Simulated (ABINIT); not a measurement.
# Cs2SnBr6 (Fm-3m): changed settings of a GW run in ABINIT, part 2 of 2

A base run on Cs2SnBr6 (Fm-3m), then changed inputs.

ABINIT 10.8.3; LDA and many-body steps on it, plane waves. Known limits of the many-body steps: not at the basis limit; exchange with frozen shells missing; no spin-orbit coupling; coarse k mesh.

So far. Step 4 (No symmetry in the self-energy): Against G0W0 in ABINIT (2×2×2 mesh, 233 bands, screening to 108.8 eV, Godby-Needs plasmon pole), the gap moves by −0.001 eV. Step 5 (Broadening of the poles): Against G0W0 in ABINIT (2×2×2 mesh, 233 bands, screening to 108.8 eV, Godby-Needs plasmon pole), the gap moves by +0.000 eV.

## (6) Smaller part of the screening matrix

Level of this step: G0W0 on LDA, plane waves, norm-conserving pseudopotentials (ABINIT).

run.abi

```
acell 3*1.0 Angstrom
rprim 
  0.000000000000 5.413250000000 5.413250000000
  5.413250000000 0.000000000000 5.413250000000
  5.413250000000 5.413250000000 -0.000000000000
ntypat 3
znucl 55 50 35
natom 9
typat 1 1 2 3 3 3 3 3 3
xred 
  0.750000000000 0.750000000000 0.750000000000
  0.250000000000 0.250000000000 0.250000000000
  -0.000000000000 0.000000000000 0.000000000000
  0.241484632260 0.241484632260 0.758515367740
  0.758515367740 0.758515367740 0.241484632260
  0.758515367740 0.241484632260 0.241484632260
  0.241484632260 0.758515367740 0.241484632260
  0.241484632260 0.758515367740 0.758515367740
  0.758515367740 0.241484632260 0.758515367740
pp_dirpath "pseudos"
pseudos "Cs.upf, Sn.upf, Br.upf"
ecut 32
ngkpt 2 2 2
nshiftk 1
shiftk 0 0 0
kptopt 1
chksymbreak 0
istwfk *1
occopt 1
irdwfk 1
optdriver 4
nband 233
gwcalctyp 0
ecutsigx 32
symsigma 1
nkptgw 1
kptgw 
  0.0000000000 0.0000000000 0.0000000000
bdgw 
  35 39
ecuteps 2
irdscr 1
ppmodel 1
indata_prefix "in"
outdata_prefix "out"
tmpdata_prefix "tmp"
```

Started as:

```bash
$ OMP_NUM_THREADS=1 mpirun -n 8 abinit run.abi > log
```

The log of the run:

```text
.Version 10.8.3 of ABINIT. v10.8.2 released Aug 2026.

 Symmetries : space group Fm -3 m (#225); Bravais cF (face-center cubic)
[... echo of the input left out ...]
== DATASET  1 ==================================================================
-   mpi_nproc: 8, omp_nthreads: 1 (-1 if OMP is not activated)

--- !DatasetInfo
iteration_state: {dtset: 1, }
dimensions: {natom: 9, nkpt: 3, mband: 233, nsppol: 1, nspinor: 1, nspden: 1, mpw: 18542, }
cutoff_energies: {ecut:  32.0, pawecutdg:  -1.0, }
electrons: {nelect:   7.40000000E+01, charge:   0.00000000E+00, occopt:   1.00000000E+00, tsmear:   1.00000000E-02, }

 SIGMA: Calculation of the GW corrections

 Based on a program developped by R.W. Godby, V. Olevano, G. Onida, and L. Reining.
 Incorporated in ABINIT by V. Olevano, G.-M. Rignanese, and M. Torrent.
.Using double precision arithmetic ; gwpc =  8

[... cell and pseudopotentials left out ...]
--------------------------------------------------------------------------------

 ==== K-mesh for the wavefunctions ====
 Number of points in the irreducible wedge :     3
[... list of points left out ...]
 Together with 48 symmetry operations and time-reversal symmetry
 yields     8 points in the full Brillouin Zone.

 ==== Q-mesh for screening function ====
 Number of points in the irreducible wedge :     3
[... list of points left out ...]
 Together with 48 symmetry operations and time-reversal symmetry
 yields     8 points in the full Brillouin Zone.

 vcoul_init : cutoff-mode = AUXILIARY_FUNCTION
 q-points for optical limit:   1
     1)      0.000010    0.000020    0.000030
 setmesh: FFT mesh size selected  =    75x   75x   75
          total number of points  =       421875

 Number of electrons calculated from density =   74.0000; Expected =   74.0000
[...]
number of q-points in IBZ                           3
 number of symmetry operations                      48
 number of k-points in BZ                            8
 number of q-points in BZ                            8
 number of frequencies for dSigma/dE                 9
 frequency step for dSigma/dE [eV]                0.25
 number of omega for Sigma on real axis              0
 max omega for Sigma on real axis  [eV]           0.00
 zcut for avoiding poles [eV]                     0.10

 EPSILON^-1 parameters (SCR file):
 dimension of the eps^-1 matrix on file            869
 dimension of the eps^-1 matrix used               283
 number of plane-waves for wavefunctions         18499
 number of bands                                   233
 number of q-points in IBZ                           3
 number of frequencies                               2
 number of real frequencies                          1
 number of imag frequencies                          1

 matrix elements of self-energy operator (all in [eV])

 Perturbative Calculation

--- !SelfEnergy_ee
iteration_state: {dtset: 1, }
kpoint     : [   0.000,    0.000,    0.000, ]
spin       : 1
KS_gap     :    1.192
QP_gap     :    3.001
Delta_QP_KS:    1.810
data: !SigmaeeData |
     Band     E0 <VxcDFT>   SigX SigC(E0)      Z dSigC/dE  Sig(E)    E-E0       E
       35   0.944 -13.008 -16.449   2.617   0.805  -0.242 -13.671  -0.664   0.280
       36   0.944 -13.008 -16.449   2.617   0.805  -0.242 -13.671  -0.664   0.280
       37   0.944 -13.008 -16.449   2.617   0.805  -0.242 -13.671  -0.664   0.280
       38   2.136 -11.867  -8.563  -1.911   0.823  -0.215 -10.721   1.146   3.282
       39   5.716  -7.639  -3.262  -3.098   0.851  -0.175  -6.550   1.089   6.804

== END DATASET(S) ==============================================================
================================================================================

 -outvars: echo values of variables after computation  --------
           etotal      0.0000000000E+00
            nband         233
             nkpt           3
          spgroup         225
 [... the other variables as echoed above ...]

 Calculation completed.
```

Elapsed: 6.8 s, on 8 MPI ranks of Arm Neoverse V2, shared host; peak memory 2.8 GiB.

This step gave:

```yaml
g0w0_gap_on_the_points_computed: 3.002 eV
starting_gap_on_the_mesh: 1.192 eV
k_of_the_valence_top: 0, 0, 0
k_of_the_conduction_bottom: 0, 0, 0
z_at_the_valence_top: 0.805
z_at_the_conduction_bottom: 0.823
least_direct_g0w0_gap_on_the_computed_points: 3.002 eV
```

## (7) Exchange cutoff

Changes to run.abi since step 6:

```diff
@@ -33,3 +33,3 @@
 gwcalctyp 0
-ecutsigx 32
+ecutsigx 9.6
 symsigma 1
@@ -40,3 +40,3 @@
   35 39
-ecuteps 2
+ecuteps 4
 irdscr 1
```

The log of the run:

```text
.Version 10.8.3 of ABINIT. v10.8.2 released Aug 2026.

 Symmetries : space group Fm -3 m (#225); Bravais cF (face-center cubic)
[... echo of the input left out ...]
== DATASET  1 ==================================================================
-   mpi_nproc: 8, omp_nthreads: 1 (-1 if OMP is not activated)

--- !DatasetInfo
iteration_state: {dtset: 1, }
dimensions: {natom: 9, nkpt: 3, mband: 233, nsppol: 1, nspinor: 1, nspden: 1, mpw: 18542, }
cutoff_energies: {ecut:  32.0, pawecutdg:  -1.0, }
electrons: {nelect:   7.40000000E+01, charge:   0.00000000E+00, occopt:   1.00000000E+00, tsmear:   1.00000000E-02, }

 SIGMA: Calculation of the GW corrections

 Based on a program developped by R.W. Godby, V. Olevano, G. Onida, and L. Reining.
 Incorporated in ABINIT by V. Olevano, G.-M. Rignanese, and M. Torrent.
.Using double precision arithmetic ; gwpc =  8

[... cell and pseudopotentials left out ...]
--------------------------------------------------------------------------------

 ==== K-mesh for the wavefunctions ====
 Number of points in the irreducible wedge :     3
[... list of points left out ...]
 Together with 48 symmetry operations and time-reversal symmetry
 yields     8 points in the full Brillouin Zone.

 ==== Q-mesh for screening function ====
 Number of points in the irreducible wedge :     3
[... list of points left out ...]
 Together with 48 symmetry operations and time-reversal symmetry
 yields     8 points in the full Brillouin Zone.

 vcoul_init : cutoff-mode = AUXILIARY_FUNCTION
 q-points for optical limit:   1
     1)      0.000010    0.000020    0.000030
 setmesh: FFT mesh size selected  =    60x   60x   60
          total number of points  =       216000

 Number of electrons calculated from density =   74.0000; Expected =   74.0000
[...]
number of q-points in IBZ                           3
 number of symmetry operations                      48
 number of k-points in BZ                            8
 number of q-points in BZ                            8
 number of frequencies for dSigma/dE                 9
 frequency step for dSigma/dE [eV]                0.25
 number of omega for Sigma on real axis              0
 max omega for Sigma on real axis  [eV]           0.00
 zcut for avoiding poles [eV]                     0.10

 EPSILON^-1 parameters (SCR file):
 dimension of the eps^-1 matrix on file            869
 dimension of the eps^-1 matrix used               869
 number of plane-waves for wavefunctions         18499
 number of bands                                   233
 number of q-points in IBZ                           3
 number of frequencies                               2
 number of real frequencies                          1
 number of imag frequencies                          1

 matrix elements of self-energy operator (all in [eV])

 Perturbative Calculation

--- !SelfEnergy_ee
iteration_state: {dtset: 1, }
kpoint     : [   0.000,    0.000,    0.000, ]
spin       : 1
KS_gap     :    1.192
QP_gap     :    3.051
Delta_QP_KS:    1.860
data: !SigmaeeData |
     Band     E0 <VxcDFT>   SigX SigC(E0)      Z dSigC/dE  Sig(E)    E-E0       E
       35   0.944 -13.008 -16.446   2.599   0.799  -0.251 -13.679  -0.671   0.273
       36   0.944 -13.008 -16.446   2.599   0.799  -0.251 -13.679  -0.671   0.273
       37   0.944 -13.008 -16.446   2.599   0.799  -0.251 -13.679  -0.671   0.273
       38   2.136 -11.867  -8.556  -1.857   0.818  -0.223 -10.678   1.189   3.324
       39   5.716  -7.639  -3.259  -3.053   0.850  -0.176  -6.510   1.129   6.844

== END DATASET(S) ==============================================================
================================================================================

 -outvars: echo values of variables after computation  --------
           etotal      0.0000000000E+00
            nband         233
             nkpt           3
          spgroup         225
 [... the other variables as echoed above ...]

 Calculation completed.
```

Run time: 19 s. Hardware: 8 MPI ranks; peak memory 4.3 GiB; 2.5 min of CPU time.

This step gave:

```yaml
g0w0_gap_on_the_points_computed: 3.051 eV
starting_gap_on_the_mesh: 1.192 eV
k_of_the_valence_top: 0, 0, 0
k_of_the_conduction_bottom: 0, 0, 0
z_at_the_valence_top: 0.799
z_at_the_conduction_bottom: 0.818
least_direct_g0w0_gap_on_the_computed_points: 3.051 eV
```

## (8) A keyword of another program

Changes to run.abi since step 7:

```diff
@@ -33,3 +33,3 @@
 gwcalctyp 0
-ecutsigx 9.6
+ecutsigx 32
 symsigma 1
@@ -43,2 +43,3 @@
 ppmodel 1
+ENCUTGW 100
 indata_prefix "in"
```

The log of the run:

```text
.Version 10.8.3 of ABINIT. v10.8.2 released Aug 2026.

 Symmetries : space group Fm -3 m (#225); Bravais cF (face-center cubic)
================================================================================
 Values of the parameters that define the memory need of the present run
     intxc =       0    ionmov =       0      iscf =       7    lmnmax =       8
     lnmax =       8     mgfft =      75  mpssoang =       4    mqgrid =    3008
     natom =       9  nloc_mem =       1    nspden =       1   nspinor =       1
    nsppol =       1      nsym =      48    n1xccc =    2501    ntypat =       3
    occopt =       1   xclevel =       1
-    mband =         233        mffmem =           1         mkmem =           1
       mpw =       18542          nfft =      421875          nkpt =           3
================================================================================
  Rough estimation (10% accuracy) of disk space for files :
================================================================================

--------------------------------------------------------------------------------
------------- Echo of variables that govern the present computation ------------
--------------------------------------------------------------------------------
 -outvars: echo values of preprocessed input variables --------
            acell      1.8897261259E+00  1.8897261259E+00  1.8897261259E+00 Bohr

             bdgw          35      39
      chksymbreak           0
             ecut      3.20000000E+01 Hartree
          ecuteps      4.00000000E+00 Hartree
         ecutsigx      3.20000000E+01 Hartree
          ecutwfn      3.20000000E+01 Hartree
-          fftalg         312
           irdscr           1
           irdwfk           1

              ixc       -1012
[...]
occ      2.000000  2.000000  2.000000  2.000000  2.000000  2.000000
                       2.000000  2.000000  2.000000  2.000000  2.000000  2.000000
                       2.000000  2.000000  2.000000  2.000000  2.000000  2.000000
                       2.000000  2.000000  2.000000  2.000000  2.000000  2.000000
[...]
0.000000  0.000000  0.000000  0.000000  0.000000  0.000000
   [... 28 further rows ...]
                       0.000000  0.000000  0.000000  0.000000  0.000000  0.000000
                       0.000000  0.000000  0.000000  0.000000  0.000000
        optdriver           4
            rprim      0.0000000000E+00  5.4132500000E+00  5.4132500000E+00
                       5.4132500000E+00  0.0000000000E+00  5.4132500000E+00
[...]
spgroup         225

             xred      7.5000000000E-01  7.5000000000E-01  7.5000000000E-01
[...]
2.4148463226E-01  7.5851536774E-01  7.5851536774E-01
                       7.5851536774E-01  2.4148463226E-01  7.5851536774E-01
            znucl       55.00000   50.00000   35.00000

================================================================================

 chkinp: Checking input parameters for consistency.

--- !ERROR
message: |
    Found token: `ENCUTGW` in the input file.
    This name is not one of the registered input variable names (see
    Action: check your input file. Perhaps you mistyped the input variable,
    or specified "img", although this was not permitted for this input variable.

--- !ERROR
message: |
    Found token: `ENCUTGW` in the input file.
    This name is not one of the registered input variable names (see
    Action: check your input file. Perhaps you mistyped the input variable,
    or specified "img", although this was not permitted for this input variable.

--- from the log ---
Found token: `ENCUTGW` in the input file.
    This name is not one of the registered input variable names (see
    Action: check your input file. Perhaps you mistyped the input variable,
    or specified "img", although this was not permitted for this input variable.
```

It took 0.79 s on 8 MPI ranks; peak memory 0.05 GiB.

The run stopped with an error after 0.79 s.

The program's words: Found token: `ENCUTGW` in the input file. This name is not one of the registered input variable names (see Action: check your input file. Perhaps you mistyped the input variable, or specified "img", although this was not permitted for this input variable.

The fault put into this input: a keyword of another program.

## (9) Screening cutoff above the file's

Changes to run.abi since step 8:

```diff
@@ -40,6 +40,5 @@
   35 39
-ecuteps 4
+ecuteps 16
 irdscr 1
 ppmodel 1
-ENCUTGW 100
 indata_prefix "in"
```

The log of the run:

```text
.Version 10.8.3 of ABINIT. v10.8.2 released Aug 2026.

 Symmetries : space group Fm -3 m (#225); Bravais cF (face-center cubic)
[... echo of the input left out ...]
== DATASET  1 ==================================================================
-   mpi_nproc: 8, omp_nthreads: 1 (-1 if OMP is not activated)

--- !DatasetInfo
iteration_state: {dtset: 1, }
dimensions: {natom: 9, nkpt: 3, mband: 233, nsppol: 1, nspinor: 1, nspden: 1, mpw: 18542, }
cutoff_energies: {ecut:  32.0, pawecutdg:  -1.0, }
electrons: {nelect:   7.40000000E+01, charge:   0.00000000E+00, occopt:   1.00000000E+00, tsmear:   1.00000000E-02, }

 SIGMA: Calculation of the GW corrections

 Based on a program developped by R.W. Godby, V. Olevano, G. Onida, and L. Reining.
 Incorporated in ABINIT by V. Olevano, G.-M. Rignanese, and M. Torrent.
.Using double precision arithmetic ; gwpc =  8

[... cell and pseudopotentials left out ...]
--------------------------------------------------------------------------------

 ==== K-mesh for the wavefunctions ====
 Number of points in the irreducible wedge :     3
[... list of points left out ...]
 Together with 48 symmetry operations and time-reversal symmetry
 yields     8 points in the full Brillouin Zone.

 ==== Q-mesh for screening function ====
 Number of points in the irreducible wedge :     3
[... list of points left out ...]
 Together with 48 symmetry operations and time-reversal symmetry
 yields     8 points in the full Brillouin Zone.

 vcoul_init : cutoff-mode = AUXILIARY_FUNCTION
 q-points for optical limit:   1
     1)      0.000010    0.000020    0.000030
 setmesh: FFT mesh size selected  =    75x   75x   75
          total number of points  =       421875

 Number of electrons calculated from density =   74.0000; Expected =   74.0000
[...]
number of q-points in IBZ                           3
 number of symmetry operations                      48
 number of k-points in BZ                            8
 number of q-points in BZ                            8
 number of frequencies for dSigma/dE                 9
 frequency step for dSigma/dE [eV]                0.25
 number of omega for Sigma on real axis              0
 max omega for Sigma on real axis  [eV]           0.00
 zcut for avoiding poles [eV]                     0.10

 EPSILON^-1 parameters (SCR file):
 dimension of the eps^-1 matrix on file            869
 dimension of the eps^-1 matrix used               869
 number of plane-waves for wavefunctions         18499
 number of bands                                   233
 number of q-points in IBZ                           3
 number of frequencies                               2
 number of real frequencies                          1
 number of imag frequencies                          1

 matrix elements of self-energy operator (all in [eV])

 Perturbative Calculation

--- !SelfEnergy_ee
iteration_state: {dtset: 1, }
kpoint     : [   0.000,    0.000,    0.000, ]
spin       : 1
KS_gap     :    1.192
QP_gap     :    3.048
Delta_QP_KS:    1.856
data: !SigmaeeData |
     Band     E0 <VxcDFT>   SigX SigC(E0)      Z dSigC/dE  Sig(E)    E-E0       E
       35   0.944 -13.008 -16.449   2.599   0.799  -0.251 -13.681  -0.674   0.270
       36   0.944 -13.008 -16.449   2.599   0.799  -0.251 -13.681  -0.674   0.270
       37   0.944 -13.008 -16.449   2.599   0.799  -0.251 -13.681  -0.674   0.270
       38   2.136 -11.867  -8.563  -1.857   0.818  -0.223 -10.684   1.182   3.318
       39   5.716  -7.639  -3.262  -3.053   0.850  -0.176  -6.513   1.126   6.842

== END DATASET(S) ==============================================================
================================================================================

 -outvars: echo values of variables after computation  --------
           etotal      0.0000000000E+00
            nband         233
             nkpt           3
          spgroup         225
 [... the other variables as echoed above ...]

 Calculation completed.
```

Run time: 19 s. Hardware: 8 MPI ranks; peak memory 4.5 GiB; 2.5 min of CPU time.

The run ended normally, though the input holds a fault or crude settings.

The fault put into this input: screening cutoff above the file's. It printed a gap of 3.05 eV, the value of the sound run: the program fell back on what its files hold, so an unchanged gap is no proof of convergence.

## (10) Side by side

Times are wall times on 8 MPI ranks of Arm Neoverse V2, shared host, good to a factor of about two. A run's time includes the screening step that it read.

```tsv
run	mesh	bands	screening cutoff (eV)	DFT gap (eV)	gap on the mesh (eV)	direct (eV)	ε∞ used	time
base	2×2×2	233	108.8	1.192	3.048	3.048	4.19	2.3 min
no symmetry in the self-energy	2×2×2	233	108.8	1.192	3.047	3.047	4.19	2.7 min
broadening of the poles	2×2×2	233	108.8	1.192	3.048	3.048	4.19	2.3 min
smaller part of the screening matrix	2×2×2	233	54.4	1.192	3.002	3.002	4.19	2.1 min
exchange cutoff	2×2×2	233	108.8	1.192	3.051	3.051	4.19	2.3 min
```

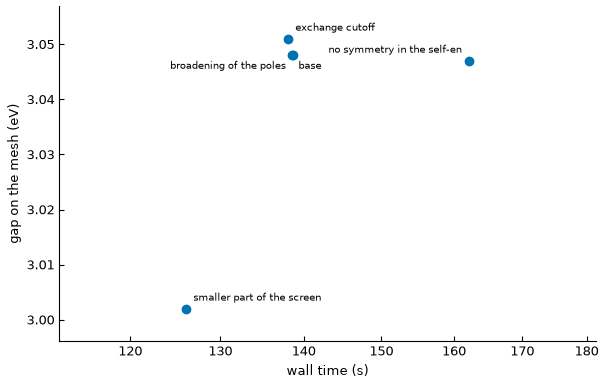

Result against wall time.

## (11) What came out

| Quantity | Value |
| --- | --- |
| base | 3.048 eV |
| no symmetry in the self-energy | 3.047 eV |
| broadening of the poles | 3.048 eV |
| smaller part of the screening matrix | 3.002 eV |
| exchange cutoff | 3.051 eV |
| known limits | not at the basis limit; exchange with frozen shells missing; no spin-orbit coupling; coarse k mesh |

No symmetry in the self-energy: no change against base (keys changed: symsigma). Broadening of the poles: no change against base (keys changed: zcut). Smaller part of the screening matrix: −0.046 eV against base (keys changed: ecuteps). Exchange cutoff: +0.003 eV against base (keys changed: ecutsigx). Bands and cutoff are finite, so the gap is not at the basis limit. The miss can reach some tenths of an eV and take either sign; the mesh is an error of its own. In the G0W0 runs levels were corrected at 1 k point alone, so a gap called «on the mesh» is the least over those, and an edge elsewhere would be missed. The 2×2×2 mesh is coarse for this cell, which bears on the long-range parts of exchange and screening. The norm-conserving file of at least one element keeps a d shell over frozen s and p shells of the same row. Exchange with those shells is missing from the self-energy, an error of 0.3 to 0.9 eV in cases checked, whose sign depends on which edge lies on those atoms. The many-body steps are scalar-relativistic: spin-orbit coupling is not in them.

[Paths, hosts, dates, memory and timing lines, banners, echoed tables and standing remarks are left out of the program output.]

[Logs are printed without paths, hosts, clocks, repeated set-up lines and the standing remarks that a program may print on its own settings, such as how far it seeks lower states.]

[Runs of the session that timed out or met a known fault of the program may be left out.]

[Hosts, paths, dates, database ids (printed as entryN), source tags and the programs' standing remarks are cut or masked in the printed files.]

[G0W0 gaps are taken among the corrected bands and points alone; a level outside them can change the order at an edge.]

[Where the unnamed code stands beside ABINIT at settings called matched, ABINIT's density can come from a denser mesh and the files from another edition; pairs whose starting gaps differed by over 0.03 eV were left out, so agreement reads better than it is.]
